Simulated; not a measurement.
CH₃F₆Ge₂N: molecular dynamics (part 1 of 2)

The run: molecular dynamics of CH₃F₆Ge₂N ((F3Ge)2NMe). Method and program: RKS PBE-d3bjatm/def2-SVP.

The geometry comes from this level: PBE-D4/def2-SVP. Figures and captions count atoms from 1; the log counts them from 0 in places.

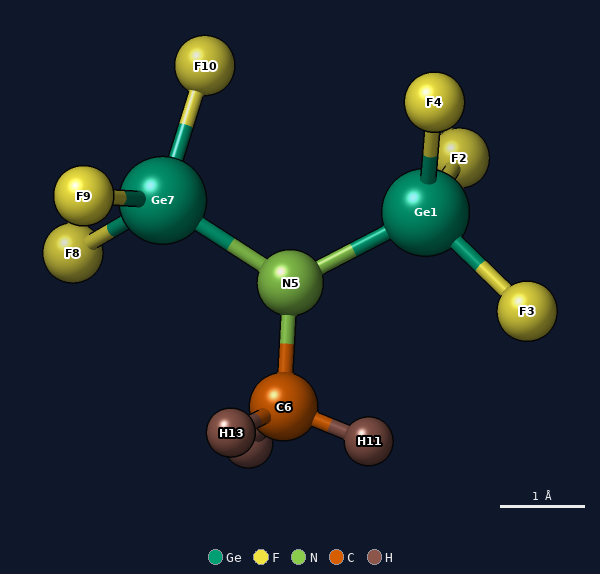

*The structure as given in the input (ball-and-stick view, seen on its broad side; atoms are numbered from 1 in the order of the input). Sticks mark near contacts.*

Bond lengths as drawn: C–H 1.11 Å, C–N 1.48 Å, F–Ge 1.73 Å and Ge–N 1.81 to 1.82 Å.

### Input file
```yaml
crystal:
  periodic: [false, false, false]
  atoms:
    - {symbol: Ge, position_ang: [0.158310, 1.691483, -0.352476]}
    - {symbol: F, position_ang: [-0.850621, 2.665912, 0.659438]}
    - {symbol: F, position_ang: [-0.268173, 2.046916, -1.994988]}
    - {symbol: F, position_ang: [1.782627, 2.207824, -0.066977]}
    - {symbol: N, position_ang: [-0.040402, -0.102787, -0.122566]}
    - {symbol: C, position_ang: [-0.738894, -0.920410, -1.138499]}
    - {symbol: Ge, position_ang: [0.533535, -0.869280, 1.418191]}
    - {symbol: F, position_ang: [-0.695750, -1.839465, 2.155100]}
    - {symbol: F, position_ang: [1.887400, -1.928476, 1.222681]}
    - {symbol: F, position_ang: [0.984748, 0.434528, 2.464399]}
    - {symbol: H, position_ang: [-0.937825, -0.302371, -2.034364]}
    - {symbol: H, position_ang: [-1.706926, -1.306387, -0.755823]}
    - {symbol: H, position_ang: [-0.108040, -1.777509, -1.454117]}
basis:
  gaussian: {orbitals: def2-SVP}
hamiltonian: {xc: {name: PBE}, dispersion: d3bjatm}
md: {timestep: 0.5 fs, n_steps: 25, ensemble: nve, temperature: 1000, initial_velocities: maxwell_boltzmann, seed: 11}
scf: {omitted_lower_state_checks: [starts]}
```

Machine: 2 CPU threads, shared host.

Command:
```bash
dft run in.yaml --threads 2 --pin off --events-out ev --progress --plain --max-ram 32768MiB --backend cuda --devices 0, --max-vram 18GiB
```

### Output
```
Functional definition: PBE
  name "PBE"
  cite "Perdew, Burke & Ernzerhof, Phys. Rev. Lett. 77, 3865 (1996) doi:10.1103/PhysRevLett.77.3865"
  parent pbe
  parameter kappa = 0.804
  parameter beta = 0.06672455060314922
  exchange = pbe_x(kappa = kappa, mu = beta*pi^2/3)
  correlation = pbe_c(beta = beta)
these checks for a lower state are left out or cut short: starts
2094 factors; their error is unknown
mean field evaluation 1: about -131839.3033 eV, gradient 9.8e1 eV
mean field evaluation 2: about -131793.1025 eV, gradient 1.9e2 eV
mean field evaluation 4: about -131855.5545 eV, gradient 1.2e1 eV
mean field evaluation 8: about -131855.7955 eV, gradient 2.7e-1 eV
mean field evaluation 16: about -131855.6517 eV, gradient 4.2e-4 eV
mean field -131855.65165380 eV, -4845.6058233065 hartree, gradient 1.1e-5 eV, S^2 0.000000; 0 other end points of the search recorded, 0 dependent functions left out
the calculation of the forces begins
reference -131855.65169507 eV, -4845.6058248231 hartree; 67, 67 occupied and 124, 124 virtual orbitals, 2094 factors
md step     0: t =     0.00 fs  T =  1000.0 K  F+E_penalty+E_count = -131855.97126076 eV  E_kin = 1.421860 eV  conserved = -131854.54940077 eV  (30 SCF iters)
these checks for a lower state are left out or cut short: starts, cluster_reference, orbital_swaps, neighbouring_geometries, increment
2094 factors; their error is unknown
mean field -131855.64464994 eV, -4845.6055659194 hartree, gradient 1.6e-5 eV, S^2 0.000000; 0 other end points of the search recorded, 0 dependent functions left out
[... from here on the field's lines of each further geometry are left out, up to the last ...]
md step     1: t =     0.50 fs  T =   995.1 K  F+E_penalty+E_count = -131855.96416029 eV  E_kin = 1.414876 eV  conserved = -131854.54928394 eV  (33 SCF iters)
md step     2: t =     1.00 fs  T =   981.3 K  F+E_penalty+E_count = -131855.94430547 eV  E_kin = 1.395260 eV  conserved = -131854.54904499 eV  (33 SCF iters)
md step     3: t =     1.50 fs  T =   961.1 K  F+E_penalty+E_count = -131855.91534704 eV  E_kin = 1.366588 eV  conserved = -131854.54875874 eV  (33 SCF iters)
md step     4: t =     2.00 fs  T =   937.7 K  F+E_penalty+E_count = -131855.88174795 eV  E_kin = 1.333259 eV  conserved = -131854.54848901 eV  (33 SCF iters)
md step     5: t =     2.50 fs  T =   913.9 K  F+E_penalty+E_count = -131855.84776145 eV  E_kin = 1.299481 eV  conserved = -131854.54828080 eV  (33 SCF iters)
md step     6: t =     3.00 fs  T =   892.2 K  F+E_penalty+E_count = -131855.81669396 eV  E_kin = 1.268534 eV  conserved = -131854.54815954 eV  (34 SCF iters)
md step     7: t =     3.50 fs  T =   873.7 K  F+E_penalty+E_count = -131855.79047470 eV  E_kin = 1.242342 eV  conserved = -131854.54813268 eV  (34 SCF iters)
md step     8: t =     4.00 fs  T =   858.9 K  F+E_penalty+E_count = -131855.76950421 eV  E_kin = 1.221305 eV  conserved = -131854.54819920 eV  (34 SCF iters)
md step     9: t =     4.50 fs  T =   847.0 K  F+E_penalty+E_count = -131855.75272510 eV  E_kin = 1.204386 eV  conserved = -131854.54833925 eV  (33 SCF iters)
md step    10: t =     5.00 fs  T =   836.5 K  F+E_penalty+E_count = -131855.73794946 eV  E_kin = 1.189432 eV  conserved = -131854.54851716 eV  (34 SCF iters)
md step    11: t =     5.50 fs  T =   825.5 K  F+E_penalty+E_count = -131855.72244938 eV  E_kin = 1.173768 eV  conserved = -131854.54868139 eV  (34 SCF iters)
md step    12: t =     6.00 fs  T =   812.4 K  F+E_penalty+E_count = -131855.70381254 eV  E_kin = 1.155048 eV  conserved = -131854.54876432 eV  (34 SCF iters)
md step    13: t =     6.50 fs  T =   796.3 K  F+E_penalty+E_count = -131855.68097698 eV  E_kin = 1.132271 eV  conserved = -131854.54870646 eV  (34 SCF iters)
md step    14: t =     7.00 fs  T =   778.3 K  F+E_penalty+E_count = -131855.65511652 eV  E_kin = 1.106629 eV  conserved = -131854.54848711 eV  (34 SCF iters)
md step    15: t =     7.50 fs  T =   760.8 K  F+E_penalty+E_count = -131855.62987089 eV  E_kin = 1.081710 eV  conserved = -131854.54816133 eV  (34 SCF iters)
md step    16: t =     8.00 fs  T =   747.3 K  F+E_penalty+E_count = -131855.61041482 eV  E_kin = 1.062551 eV  conserved = -131854.54786339 eV  (34 SCF iters)
md step    17: t =     8.50 fs  T =   741.0 K  F+E_penalty+E_count = -131855.60137198 eV  E_kin = 1.053622 eV  conserved = -131854.54775025 eV  (14 SCF iters)
md step    18: t =     9.00 fs  T =   743.1 K  F+E_penalty+E_count = -131855.60444897 eV  E_kin = 1.056542 eV  conserved = -131854.54790725 eV  (34 SCF iters)
md step    19: t =     9.50 fs  T =   751.8 K  F+E_penalty+E_count = -131855.61718879 eV  E_kin = 1.068905 eV  conserved = -131854.54828385 eV  (34 SCF iters)
md step    20: t =    10.00 fs  T =   763.1 K  F+E_penalty+E_count = -131855.63373703 eV  E_kin = 1.085013 eV  conserved = -131854.54872432 eV  (34 SCF iters)
md step    21: t =    10.50 fs  T =   772.3 K  F+E_penalty+E_count = -131855.64718627 eV  E_kin = 1.098123 eV  conserved = -131854.54906285 eV  (34 SCF iters)
md step    22: t =    11.00 fs  T =   775.7 K  F+E_penalty+E_count = -131855.65211481 eV  E_kin = 1.102910 eV  conserved = -131854.54920444 eV  (34 SCF iters)
md step    23: t =    11.50 fs  T =   771.5 K  F+E_penalty+E_count = -131855.64609853 eV  E_kin = 1.096953 eV  conserved = -131854.54914584 eV  (34 SCF iters)
md step    24: t =    12.00 fs  T =   760.2 K  F+E_penalty+E_count = -131855.62984557 eV  E_kin = 1.080900 eV  conserved = -131854.54894536 eV  (34 SCF iters)
the calculation of the forces begins
reference -131855.29047335 eV, -4845.5925501699 hartree; 67, 67 occupied and 124, 124 virtual orbitals, 2094 factors
these checks for a lower state are left out or cut short: starts
2094 factors; their error is unknown
mean field -131855.29043213 eV, -4845.5925486548 hartree, gradient 1.8e-5 eV, S^2 0.000000; 0 other end points of the search recorded, 0 dependent functions left out
the calculation of the forces begins
reference -131855.29047335 eV, -4845.5925501699 hartree; 67, 67 occupied and 124, 124 virtual orbitals, 2094 factors
md step    25: t =    12.50 fs  T =   743.9 K  F+E_penalty+E_count = -131855.60635480 eV  E_kin = 1.057673 eV  conserved = -131854.54868137 eV  (14 SCF iters)
```

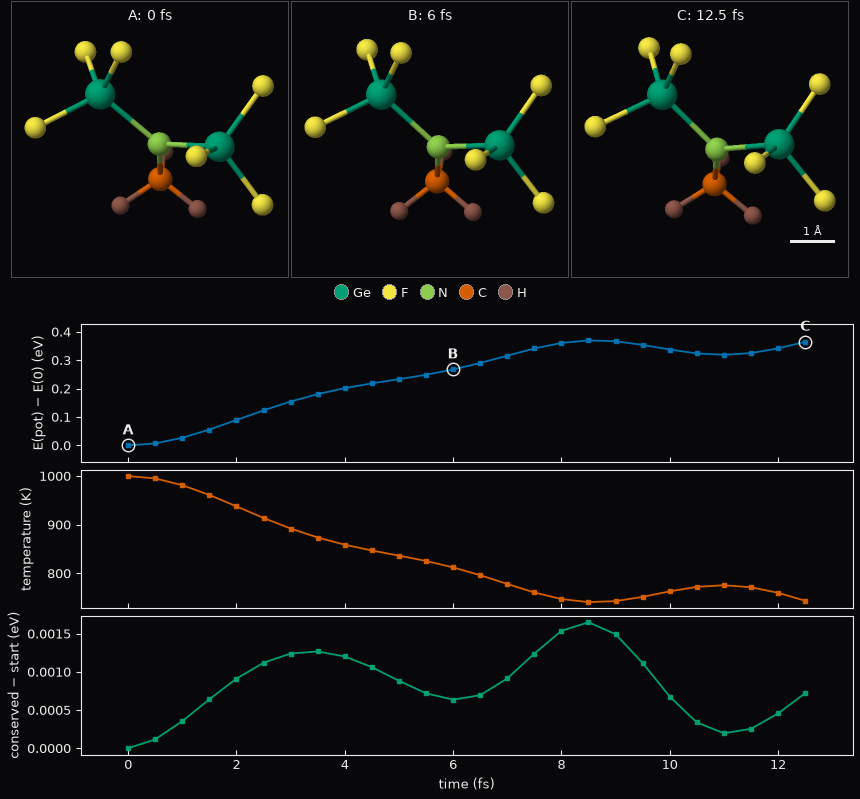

*Frames of the molecular dynamics (ball-and-stick, seen at a tilt) above the curves, on which the letters mark them.*

The trajectory kept here has 26 frames over 12.5 fs. The temperature starts at 1000 K, ranges from 741 to 1000 K and averages 762 K over the second half. The potential energy ends 0.365 eV above its first value. The conserved quantity stays within 0.0017 eV. After an unweighted best fit of the last frame on the first, the root-mean-square displacement is 0.12 Å, and F3 has moved furthest (0.20 Å).

```
Total energy: -131855.60639603 eV, -4845.6041601139 hartree
Atom 0 at     0.153172     1.697457    -0.298754 Å, force     2.130729    -1.352578    -1.635866 eV/Å
Atom 1 at    -0.960746     2.504350     0.680695 Å, force    -0.512667     0.720491     1.001940 eV/Å
Atom 2 at    -0.268564     2.136414    -1.916119 Å, force    -0.143804     0.057134    -0.187065 eV/Å
Atom 3 at     1.879838     2.172590    -0.196020 Å, force    -1.688877    -0.269793     0.345950 eV/Å
Atom 4 at     0.032801    -0.163696    -0.225097 Å, force    -0.008164     0.324392     0.650313 eV/Å
Atom 5 at    -0.643366    -1.055444    -1.214967 Å, force    -0.586399     1.431617    -0.761341 eV/Å
Atom 6 at     0.520105    -0.828277     1.397286 Å, force    -0.440843    -1.200746     0.545817 eV/Å
Atom 7 at    -0.772280    -1.761835     2.209743 Å, force     0.991241     0.805166    -0.606996 eV/Å
Atom 8 at     1.836478    -1.963343     1.237562 Å, force    -0.291588     0.226597     0.120745 eV/Å
Atom 9 at     1.068034     0.469508     2.436989 Å, force    -0.287505    -0.192106    -0.425502 eV/Å
Atom 10 at    -0.824257    -0.412830    -2.147672 Å, force     0.211266    -0.779777     0.807460 eV/Å
Atom 11 at    -1.650034    -1.426048    -0.879519 Å, force     0.445832     0.188872     0.072587 eV/Å
Atom 12 at    -0.012933    -1.919822    -1.494524 Å, force     0.180778     0.040730     0.071958 eV/Å
Dipole moment:    -0.326216    -0.231110    -0.366750 e Å
Checks for a lower state left out: starts
```

### Trajectory as extended XYZ (Å, eV, eV/Å), 16 of the 26 frames kept, from step=0 to step=25
```
13
Properties=species:S:1:pos:R:3:forces:R:3 step=0 time_fs=0.0 energy=-131855.97126 temperature=1000.0
Ge    0.1583    1.6915   -0.3525    0.0068  -0.0638   0.0454
F    -0.8506    2.6659    0.6594   -0.0017   0.0108  -0.0085
F    -0.2682    2.0469   -1.9950   -0.0024   0.0079  -0.0028
F     1.7826    2.2078   -0.0670   -0.0030   0.0080  -0.0122
N    -0.0404   -0.1028   -0.1226   -0.0098  -0.0029  -0.0139
C    -0.7389   -0.9204   -1.1385    0.0157  -0.0102   0.0183
Ge    0.5335   -0.8693    1.4182   -0.0300   0.0484  -0.0690
F    -0.6957   -1.8395    2.1551   -0.0036  -0.0058   0.0118
F     1.8874   -1.9285    1.2227    0.0069  -0.0085   0.0066
F     0.9847    0.4345    2.4644    0.0098  -0.0033   0.0159
H    -0.9378   -0.3024   -2.0344    0.0041  -0.0041   0.0153
H    -1.7069   -1.3064   -0.7558    0.0207   0.0069  -0.0079
H    -0.1080   -1.7775   -1.4541   -0.0134   0.0163   0.0010
13
Properties=species:S:1:pos:R:3:forces:R:3 step=2 time_fs=1.0 energy=-131855.94431 temperature=981.3
Ge    0.1570    1.6926   -0.3476    0.3153  -0.2412  -0.1287
F    -0.8583    2.6515    0.6594   -0.0984   0.1437   0.1456
F    -0.2680    2.0540   -1.9883   -0.0170   0.0183  -0.0383
F     1.7929    2.2055   -0.0775   -0.2253  -0.0390  -0.0033
N    -0.0355   -0.1077   -0.1332    0.0780  -0.0225   0.1615
C    -0.7331   -0.9372   -1.1428   -0.2032   0.7759  -0.5336
Ge    0.5327   -0.8656    1.4164   -0.1108  -0.0832  -0.0218
F    -0.7033   -1.8345    2.1603    0.1298   0.1088  -0.0697
F     1.8837   -1.9315    1.2237   -0.0249   0.0136   0.0195
F     0.9917    0.4375    2.4626   -0.0148  -0.0184  -0.0182
H    -0.9019   -0.2878   -2.0576   -0.0782  -0.5404   0.6569
H    -1.7120   -1.3058   -0.7434    0.2994   0.0235  -0.2735
H    -0.0899   -1.7745   -1.4769   -0.0498  -0.1391   0.1036
13
Properties=species:S:1:pos:R:3:forces:R:3 step=3 time_fs=1.5 energy=-131855.91535 temperature=961.1
Ge    0.1563    1.6931   -0.3452    0.4692  -0.3301  -0.2182
F    -0.8621    2.6443    0.6594   -0.1487   0.2096   0.2231
F    -0.2679    2.0575   -1.9850   -0.0242   0.0231  -0.0554
F     1.7980    2.2043   -0.0828   -0.3337  -0.0615   0.0027
N    -0.0330   -0.1102   -0.1385    0.1187  -0.0296   0.2469
C    -0.7302   -0.9454   -1.1451   -0.2532   1.1040  -0.7322
Ge    0.5323   -0.8638    1.4155   -0.1487  -0.1473   0.0007
F    -0.7071   -1.8319    2.1629    0.1941   0.1636  -0.1093
F     1.8818   -1.9331    1.2242   -0.0409   0.0250   0.0259
F     0.9952    0.4390    2.4617   -0.0272  -0.0260  -0.0353
H    -0.8842   -0.2821   -2.0672   -0.1418  -0.7462   0.8847
H    -1.7136   -1.3055   -0.7380    0.4096   0.0187  -0.3881
H    -0.0810   -1.7734   -1.4881   -0.0733  -0.2033   0.1544
13
Properties=species:S:1:pos:R:3:forces:R:3 step=5 time_fs=2.5 energy=-131855.84776 temperature=913.9
Ge    0.1550    1.6941   -0.3404    0.7722  -0.5063  -0.4001
F    -0.8698    2.6301    0.6595   -0.2513   0.3384   0.3770
F    -0.2678    2.0646   -1.9783   -0.0385   0.0310  -0.0875
F     1.8080    2.2019   -0.0933   -0.5425  -0.1036   0.0182
N    -0.0280   -0.1152   -0.1489    0.1925  -0.0362   0.4121
C    -0.7247   -0.9610   -1.1501   -0.2122   1.5921  -0.9687
Ge    0.5314   -0.8602    1.4138   -0.2193  -0.2713   0.0436
F    -0.7145   -1.8268    2.1681    0.3169   0.2674  -0.1853
F     1.8781   -1.9361    1.2252   -0.0725   0.0480   0.0385
F     1.0021    0.4420    2.4599   -0.0518  -0.0415  -0.0698
H    -0.8499   -0.2765   -2.0798   -0.2978  -1.0029   1.1256
H    -1.7137   -1.3047   -0.7302    0.5390  -0.0214  -0.5611
H    -0.0638   -1.7729   -1.5090   -0.1347  -0.2938   0.2577
```

Time and hardware: the run behind this (13 atoms in its input) took 89 s of wall time on one NVIDIA H100 GPU, with 2 threads of AMD EPYC 7R13. The machine and GPU were shared, so the time is rough. The program was a development build.
